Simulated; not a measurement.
# Vibrational spectrum of crystalline BP

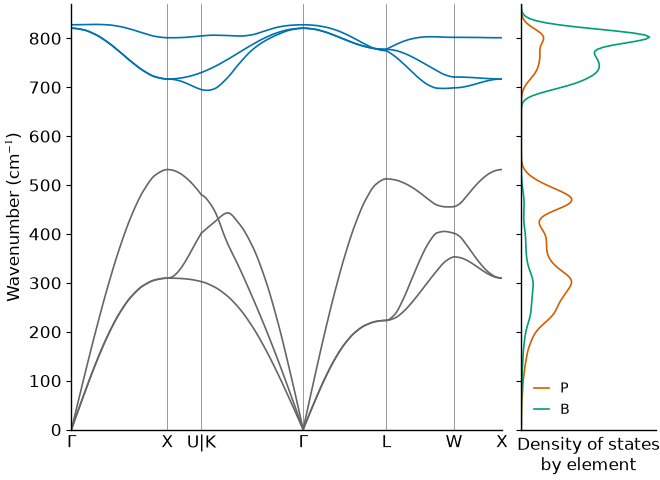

BP in the cubic space group F4̄3m, a = 4.493 Å. The plot shows phonons computed with LDA in Quantum ESPRESSO and phonopy by finite displacements in a 3 × 3 × 3 supercell (a plane-wave cutoff of 544 eV and 9 × 9 × 9 k-points for the unit cell), at the computed lattice constants. Acoustic and optical branches have colours of their own. The density of states beside it is slightly smoothed.

Six branches are drawn, three for each of the two atoms of the primitive cell. The top of the dispersion is 828 cm⁻¹, reached between Γ and X, about 25 % of the way from Γ. A gap from 532 to 695 cm⁻¹ parts the acoustic from the optical branches. P has most of the kinetic energy under the gap (about 85 %), B over it (about 85 %). Half of the modes lie below 532 cm⁻¹, and the density of states is highest near 803 cm⁻¹. The slopes of the acoustic branches next to Γ give speeds of sound towards X of 7.4 km/s for the two transverse waves and 10.9 km/s for the longitudinal one. At 300 K the thermal energy kT corresponds to 209 cm⁻¹; the harmonic heat capacity then reaches 58 % of the classical 3R per mole of atoms. The zero-point energy comes to 103 meV per atom.

| point | frequencies (cm⁻¹) |
| --- | --- |
| Γ | 0.0 (3×), 821 (2×), 828 |
| X | 310 (2×), 532, 717 (2×), 801 |
| U, K | 302, 402, 480, 695, 730, 805 |
| L | 223 (2×), 513, 775, 777 (2×) |
| W | 353, 401, 456, 699, 721, 802 |

Wall times in the study that this comes from, which may hold more runs than are used here (LDA, BP, cutoff 40 Ry), on shared hosts:

| program | run | atoms | k-mesh | supercell | hardware | runs | wall time |
| --- | --- | --- | --- | --- | --- | --- | --- |
| Quantum ESPRESSO's pw.x | SCF | 2 | 6×6×6 | – | 8 MPI ranks of Intel Xeon 6975P-C (Granite Rapids) | 1 | 1.5 s |
| Quantum ESPRESSO's pw.x | cell relaxation | 2 | 10×10×10 | – | 8 MPI ranks of Intel Xeon 6975P-C (Granite Rapids) | 1 | 3.3 s |
| Quantum ESPRESSO's pw.x | SCF | 2 | 12×12×12 | – | 8 MPI ranks of Intel Xeon 6975P-C (Granite Rapids) | 1 | 1.8 s |
| Quantum ESPRESSO's ph.x | phonons by linear response | 2 | 12×12×12 | – | 8 MPI ranks of Intel Xeon 6975P-C (Granite Rapids) | 1 | 9.6 s |
| Quantum ESPRESSO's pw.x | SCF | 54 in the unit cell | 3×3×3 | 3×3×3 | 4 MPI ranks of Intel Xeon 6975P-C (Granite Rapids) | 2 | 5.8 to 6 min each |

Each time is that of one step. Some steps read the files of earlier runs, which need not all be listed here.

[This study's Quantum ESPRESSO runs used version 7.5.]
